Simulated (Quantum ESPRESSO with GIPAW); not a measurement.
# Li₁₄P₂N₆O₃: ¹⁵N shift tensor and powder pattern

Li₁₄P₂N₆O₃ (space group P3̄, No. 147). GIPAW with PBEsol, as programmed for Quantum ESPRESSO, gave the shielding tensors, with the atoms as given. The plot shows what the N site would give in a powder that doesn't spin, from the shielding tensor alone; couplings to other nuclei are left out, and 0.80 ppm of broadening is added. No reference line is used, so all values count from the isotropic shift.

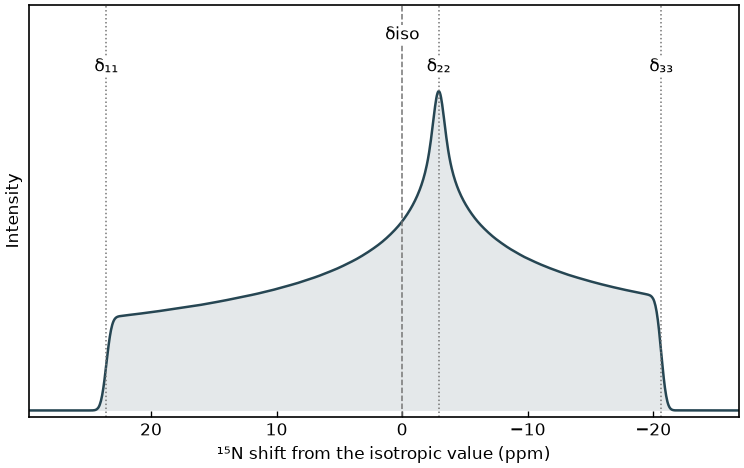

## Exercises

1. At which shifts do the tensor's principal values lie?
2. Where would the line stand under fast magic-angle spinning?
3. How large is the span?

## Answers

1. 23.6, −2.9 and −20.6 ppm: the two ends and the peak between them.
2. At zero, their mean.
3. 44.2 ppm.

Each N atom has one P and six Li at 1.63 to 2.14 Å.

Unless a measurement is named, the values are calculated.

Wall times in the study that this comes from, which may hold more runs than are used here (PBEsol, Li14P2N6O3, 25 atoms, k-mesh 3×3×2, cutoff 55 Ry), all on 4 MPI ranks of Arm Neoverse V1, shared host:

| program | run | wall time |
| --- | --- | --- |
| Quantum ESPRESSO's pw.x | SCF | 1.7 min |
| Quantum ESPRESSO's gipaw.x | NMR shieldings | 31 min |

Each time is that of one step. Some steps read the files of earlier runs, which need not all be listed here.

[This study's Quantum ESPRESSO runs used a patched development version (8.0dev).]
